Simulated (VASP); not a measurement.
# How the atoms sit in WC

Qusongite (WC) (space group P6̄m2, No. 187); a = 2.913 Å and c = 2.843 Å. The picture shows the structure after relaxing cell and atoms with rev-vdW-DF2 in VASP.

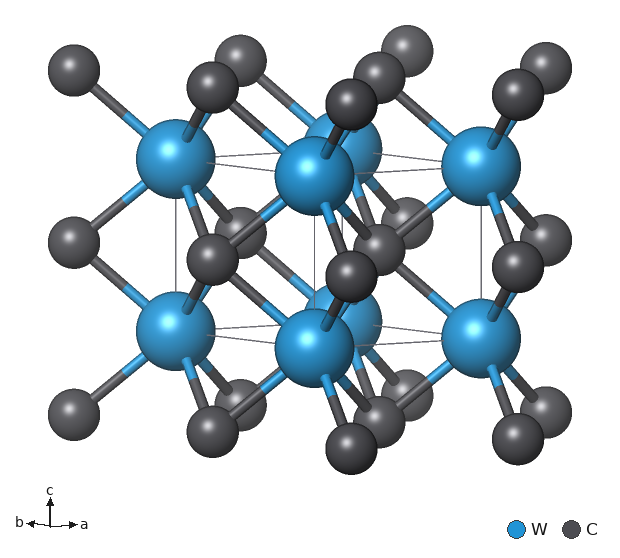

Thin lines mark the conventional cell. Atoms beyond the cell are drawn where they complete the neighbours of those inside.

Each W has six C neighbours, 2.20 Å away, at the corners of a trigonal prism. The WC₆ trigonal prisms share faces, edges and corners with one another. Each C is bound to six W. Taken together, the bonds run through the whole crystal in three dimensions.

With 1 formula unit in a cell of 20.9 Å³ the density is 15.57 g/cm³.

Cost of the run (VASP, cell relaxation, rev-vdW-DF2, WC, 2 atoms, k-mesh 15×15×12, cutoff 520 eV): 2.2 min of wall time on 8 MPI ranks of Intel Xeon Platinum 8259CL at 2.50GHz (Skylake/Cascade Lake), shared host.
